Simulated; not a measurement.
**BiF3: a changed input and its effect**

System: BiF3 (4 atoms in the cell).
Method of the first run: DFT, r2SCAN, plane waves, PAW, no spin polarisation.

The structure derives from an entry of the Crystallography Open Database. The geometry comes from this level: r2scan-rvv10. Text and figures count atoms from 1; the logs count them from 0 in places.

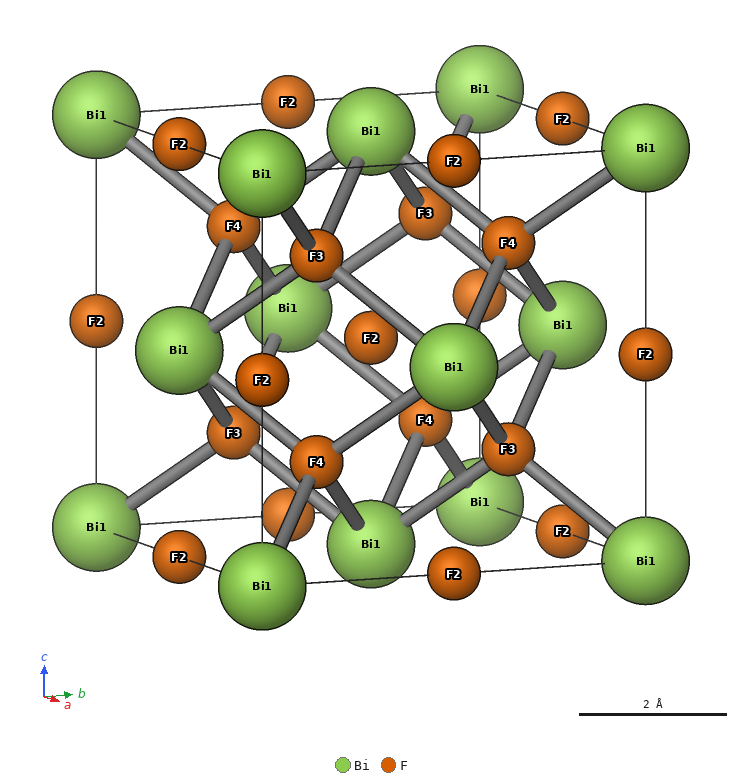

The structure (ball-and-stick view of the cell 4 times as large as that of the calculation, set on its symmetry axes, seen slightly off an axis; atoms are numbered from 1 in the order of the input). An atom can appear more than once, as a periodic image.

**Input file, the first run**
```yaml
crystal:
  lattice:
    - [0.0, 2.8429606275, 2.8429606275]
    - [2.8429606275, 0.0, 2.8429606275]
    - [2.8429606275, 2.8429606275, 0.0]
  atoms:
    - { symbol: Bi, position: [0.0, 0.0, 0.0] }
    - { symbol: F, position: [0.5, 0.5, 0.5] }
    - { symbol: F, position: [0.25, 0.25, 0.25] }
    - { symbol: F, position: [0.75, 0.75, 0.75] }
kpoints:
  mp_grid: { grid: [8, 8, 8] }
hamiltonian:
  xc: r2scan
scf:
  occupations: { method: fixed }
output:
  optics:
    e_range: [2, 10]
    de: 0.2
    sigma: 0.05
    scissors: 0
    scheme: gaussian
    bands: scf
```

Launched with:
```bash
dft run input.yaml --threads 4 --pin off --max-ram 3686MiB --backend cpu --events-out ev --progress --plain --runs-dir out
```

Hardware: 4 threads of Intel Xeon @ 2.50GHz (Skylake/Cascade Lake), 16 GiB of memory available, shared host.

**Output, shortened to warnings, some set-up lines, iterations and results (the first run)**
```
Basis set: ecut = 500 eV, 1211 PW (Γ), exchange–correlation on 120×120×120 points (64 copies of the dense FFT grid, shifted against one another)
Symmetry: 48 space group operations
k-points: 29 of 512
Initial density: superposition of atomic densities (neutral atoms: chi_scale 0, normalization atom), corrected by the library's trained network
[...]
SCF iter   1: F=—  HF=-14841.142815 eV  |F-HF|=—  |Δ(HF+E_count)|=         —  Δρ=1.40e-2  dr2=9.28e-2  dr2_τ=1.12e-1  ethr=1.77e-3  ⟨swp⟩=4.9  Hψ=2559  notcnv=0  defer=46
SCF iter   2: F=—  HF=-14841.177608 eV  |F-HF|=—  |Δ(HF+E_count)|=   3.48e-2  Δρ=9.42e-3  dr2=1.50e-2  dr2_τ=3.72e-3  ethr=2.58e-4  ⟨swp⟩=2.5  Hψ=1302  notcnv=0  defer=36
SCF iter   3: F=—  HF=-14841.174347 eV  |F-HF|=—  |Δ(HF+E_count)|=   3.26e-3  Δρ=2.81e-3  dr2=1.70e-3  dr2_τ=2.94e-4  ethr=4.18e-5  ⟨swp⟩=2.7  Hψ=1051  notcnv=0  defer=49
SCF iter   4: F=—  HF=-14841.174308 eV  |F-HF|=—  |Δ(HF+E_count)|=   3.91e-5  Δρ=1.53e-3  dr2=7.11e-4  dr2_τ=6.52e-5  ethr=4.73e-6  ⟨swp⟩=2.6  Hψ=1097  notcnv=0  defer=49
SCF iter   5: F=—  HF=-14841.174130 eV  |F-HF|=—  |Δ(HF+E_count)|=   1.78e-4  Δρ=1.95e-4  dr2=1.07e-5  dr2_τ=9.46e-7  ethr=1.98e-6  ⟨swp⟩=2.0  Hψ=945  notcnv=0  defer=46
SCF iter   6: F=—  HF=-14841.174119 eV  |F-HF|=—  |Δ(HF+E_count)|=   1.11e-5  Δρ=7.74e-5  dr2=2.00e-6  dr2_τ=1.36e-7  ethr=2.98e-8  ⟨swp⟩=2.0  Hψ=956  notcnv=0  defer=1
SCF iter   7: F=—  HF=-14841.174130 eV  |F-HF|=—  |Δ(HF+E_count)|=   1.15e-5  Δρ=2.87e-5  dr2=2.61e-7  dr2_τ=1.28e-8  ethr=5.55e-9  ⟨swp⟩=2.3  Hψ=907  notcnv=0  defer=1
SCF iter   8: F=—  HF=-14841.174130 eV  |F-HF|=—  |Δ(HF+E_count)|=   1.67e-8  Δρ=3.67e-6  dr2=4.37e-9  dr2_τ=2.58e-10  ethr=7.26e-10  ⟨swp⟩=2.0  Hψ=910  notcnv=0  defer=1
SCF iter   9: F=—  HF=-14841.174130 eV  |F-HF|=—  |Δ(HF+E_count)|=  4.20e-10  Δρ=2.88e-7  dr2=1.56e-11  dr2_τ=2.12e-12  ethr=1.21e-11  ⟨swp⟩=2.0  Hψ=1152  notcnv=0  defer=1
SCF iter  10: F=-14841.174130 eV  HF=-14841.174130 eV  |F-HF|=0.00e0  |Δ(HF+E_count)|=  7.09e-11  Δρ=3.13e-8  dr2=2.22e-13  dr2_τ=3.77e-14  ethr=1.00e-12  ⟨swp⟩=5.2  Hψ=2523  …
SCF 1 converged in 10 iterations: F = -14841.174130 eV  dr2 = 2.22e-13
Optics k sum: 0 of 29 k-points
Optics k sum: 2 of 29 k-points
Optics k sum: 3 of 29 k-points
Optics k sum: 5 of 29 k-points
Optics k sum: 6 of 29 k-points
Optics k sum: 8 of 29 k-points
Optics k sum: 9 of 29 k-points
Optics k sum: 11 of 29 k-points
Optics k sum: 12 of 29 k-points
Optics k sum: 14 of 29 k-points
Optics k sum: 15 of 29 k-points
Optics k sum: 16 of 29 k-points
Optics k sum: 18 of 29 k-points
Optics k sum: 19 of 29 k-points
Optics k sum: 21 of 29 k-points
Optics k sum: 22 of 29 k-points
Optics k sum: 24 of 29 k-points
Optics k sum: 25 of 29 k-points
Optics k sum: 27 of 29 k-points
Optics k sum: 28 of 29 k-points
Optics k sum: 29 of 29 k-points
Optics k sum: 0 of 29 k-points
Optics k sum: 2 of 29 k-points
Optics k sum: 3 of 29 k-points
Optics k sum: 5 of 29 k-points
Optics k sum: 6 of 29 k-points
Optics k sum: 8 of 29 k-points
Optics k sum: 9 of 29 k-points
Optics k sum: 11 of 29 k-points
Optics k sum: 12 of 29 k-points
Optics k sum: 14 of 29 k-points
Optics k sum: 15 of 29 k-points
Optics k sum: 16 of 29 k-points
Optics k sum: 18 of 29 k-points
Optics k sum: 19 of 29 k-points
Optics k sum: 21 of 29 k-points
Optics k sum: 22 of 29 k-points
Optics k sum: 24 of 29 k-points
Optics k sum: 25 of 29 k-points
Optics k sum: 27 of 29 k-points
Optics k sum: 28 of 29 k-points
Optics k sum: 29 of 29 k-points
SCF converged after 10 iterations
Free energy (F): -14841.174130 eV
Harris-Foulkes:  -14841.174130 eV  (|F-HF|=0.00e0)
Internal energy: -14841.174130 eV  (E = F + TS)
E sigma→0 (E₀):  -14841.174130 eV
Fermi energy:    8.664486 eV
--- Per-component energies (eV) ---
  E_band       = -102.798402
  E_kinetic    = 925.282292
  E_local      = -2489.861368  (includes V_loc(G=0)·N_el)
  E_nonlocal   = 784.997191
  E_hartree    = 825.802723
  E_xc         = -381.688015
  E_vxc        = -507.244861  (∫ρ·V_xc dr)
  E_paw        = -11296.284784  (= ΣΔE_a)
  E_vpaw       = -502.681178  (= ΣTr[D̂ρ^β])
  E_aug_tail   = 0.003288  (compensation charges beyond the density's cutoff)
  E_vtau       = 35.100769  (kinetic-family band-sum trace: ∫τ·v_τ [+ j·A + Jᵃ·Aᵃ] dr)
  E_ewald      = -3210.206830
  E_core_change = 0.781373  (= ΣΔE_core)
  E_smearing   = -0.000000  (= −TS)
  E_closure    = 0.000000  (closes the sum)
  Σ components = -14841.174130   (vs F -14841.174130, Δ=0.00e0)
```

For the second run the input was changed thus:
```diff
-  xc: r2scan
+  xc: lda
-    e_range: [2, 10]
+    e_range: [0, 6]
-    bands: scf
+    bands: auto
+    kdotp_interpolation: "off"
+  write_density: true
+  write_potential: true
+  elf: true
+  volumetric_format: npy
```

Predict how the results change.

The total energies belong to different methods, so their difference says nothing on which is more stable or more accurate. The gap on the mesh goes from 4.98 to 4.16 eV. The functional changes from r2SCAN to LDA. The SCF takes 9 iterations against 10. The default cutoff goes from 500 to 420 eV with the change. The plane waves at Γ go from 1211 to 893. On the same kind of shared host the second run took about 0.28 times as long.

**Output, shortened to warnings, some set-up lines, iterations and results (the second run)**
```
Basis set: ecut = 420 eV, 893 PW (Γ)
Symmetry: 48 space group operations
k-points: 29 of 512
Initial density: superposition of atomic densities (neutral atoms: chi_scale 0, normalization atom), corrected by the library's trained network
[...]
SCF iter   1: F=—  HF=-14467.843356 eV  |F-HF|=—  |Δ(HF+E_count)|=         —  Δρ=2.41e-2  dr2=1.93e-1  ethr=1.77e-3  ⟨swp⟩=4.1  Hψ=2588  notcnv=0  defer=34
SCF iter   2: F=—  HF=-14467.808960 eV  |F-HF|=—  |Δ(HF+E_count)|=   3.44e-2  Δρ=1.52e-2  dr2=6.37e-2  ethr=5.35e-4  ⟨swp⟩=2.0  Hψ=1295  notcnv=0  defer=30
SCF iter   3: F=—  HF=-14467.789525 eV  |F-HF|=—  |Δ(HF+E_count)|=   1.94e-2  Δρ=1.74e-3  dr2=6.75e-4  ethr=1.77e-4  ⟨swp⟩=2.1  Hψ=992  notcnv=0  defer=45
SCF iter   4: F=—  HF=-14467.789406 eV  |F-HF|=—  |Δ(HF+E_count)|=   1.20e-4  Δρ=1.25e-3  dr2=4.90e-4  ethr=1.88e-6  ⟨swp⟩=2.0  Hψ=1269  notcnv=0  defer=49
SCF iter   5: F=—  HF=-14467.789292 eV  |F-HF|=—  |Δ(HF+E_count)|=   1.14e-4  Δρ=3.01e-4  dr2=1.99e-5  ethr=1.36e-6  ⟨swp⟩=2.0  Hψ=930  notcnv=0  defer=43
SCF iter   6: F=—  HF=-14467.789277 eV  |F-HF|=—  |Δ(HF+E_count)|=   1.43e-5  Δρ=7.03e-5  dr2=2.09e-6  ethr=5.54e-8  ⟨swp⟩=2.0  Hψ=1153  notcnv=0  defer=4
SCF iter   7: F=—  HF=-14467.789267 eV  |F-HF|=—  |Δ(HF+E_count)|=   1.02e-5  Δρ=7.69e-6  dr2=2.71e-8  ethr=5.80e-9  ⟨swp⟩=2.4  Hψ=1092  notcnv=0
SCF iter   8: F=—  HF=-14467.789267 eV  |F-HF|=—  |Δ(HF+E_count)|=   5.42e-9  Δρ=7.81e-7  dr2=2.34e-10  ethr=7.52e-11  ⟨swp⟩=2.0  Hψ=1098  notcnv=0
SCF iter   9: F=-14467.789267 eV  HF=-14467.789267 eV  |F-HF|=0.00e0  |Δ(HF+E_count)|=  5.46e-11  Δρ=5.65e-8  dr2=1.15e-12  ethr=1.00e-12  ⟨swp⟩=4.1  Hψ=2693  notcnv=0
SCF 1 converged in 9 iterations: F = -14467.789267 eV  dr2 = 1.15e-12
NSCF: frozen V_eff on 29 k-points
SCF converged after 9 iterations
Free energy (F): -14467.789267 eV
Harris-Foulkes:  -14467.789267 eV  (|F-HF|=0.00e0)
Internal energy: -14467.789267 eV  (E = F + TS)
E sigma→0 (E₀):  -14467.789267 eV
Fermi energy:    8.692032 eV
--- Per-component energies (eV) ---
  E_band       = -83.529196
  E_kinetic    = 915.954226
  E_local      = -2482.710198  (includes V_loc(G=0)·N_el)
  E_nonlocal   = 796.044588
  E_hartree    = 813.288624
  E_xc         = -386.283214
  E_vxc        = -449.606537  (∫ρ·V_xc dr)
  E_paw        = -10914.216808  (= ΣΔE_a)
  E_vpaw       = -489.793983  (= ΣTr[D̂ρ^β])
  E_aug_tail   = 0.005475  (compensation charges beyond the density's cutoff)
  E_ewald      = -3210.206830
  E_core_change = 0.334870  (= ΣΔE_core)
  E_smearing   = -0.000000  (= −TS)
  E_closure    = -0.000000  (closes the sum)
  Σ components = -14467.789267   (vs F -14467.789267, Δ=0.00e0)
```

**The two runs side by side**

| quantity | the first run | the second run |
| --- | --- | --- |
| outcome | converged | converged |
| free energy per atom (eV) | −3710.2935 | −3616.9473 |
| gap on the mesh (eV) | 4.98 | 4.16 |
| SCF iterations | 10 | 9 |
| irreducible k-points | 29 | 29 |
| plane waves at Γ | 1211 | 893 |
| wall time (shared host) | 15 s | 4.4 s |

For both runs: Spin–orbit coupling is left out, which matters for Bi.
